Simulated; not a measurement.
# Valence spectra of Yb from ultraviolet to X-rays

Yb (space group Fm3̄m, No. 225); a = 5.486 Å. A PBE+U calculation by the program (a plane-wave cutoff of 420 eV and 14 × 14 × 14 k-points); the density of states was taken on 22 × 22 × 22 k-points. An effective U acts on Yb f (6 eV). Each shell's density of states is weighted with its atomic cross section and its angular factor (linearly polarised light, analyser at 0°) and broadened (Gaussian of 0.6 eV, Lorentzian of 0.2 eV growing by 0.03 eV per eV of depth).

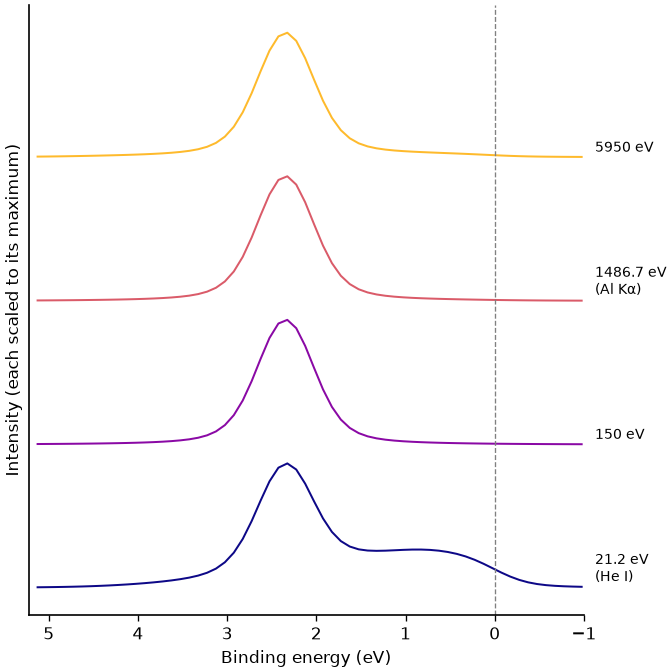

Shares of the plotted intensity:

| photon energy | Yb 4f (%) | Yb 5d (%) |
| --- | --- | --- |
| 21.2 eV (He I) | 54 | 46 |
| 150 eV | 100 | 0 |
| 1486.7 eV (Al Kα) | 99 | 1 |
| 5950 eV | 92 | 4 |

The strongest peak in the plot stays near 2.3 eV at every photon energy. Yb 4f gives 54 % of the plotted intensity at 21.2 eV and 92 % at 5950 eV. Another strong line lies outside the plot: Yb 5p at 23.5 eV (with 5950 eV photons). Spin–orbit coupling, left out here, splits the Yb 5p line.

Measured spectra hold satellites and a background too, and their peaks are shifted by self-energy effects. Spin–orbit coupling is left out; it splits the Yb 4f level in two, over 1 eV apart.

Run time: 94 s on 2 threads of Arm Neoverse V2, shared host (SCF, bands and DOS, PBE+U, spin-polarised, Yb, 1 atom, k-mesh 14×14×14, cutoff 420 eV, dense mesh 22×22×22).
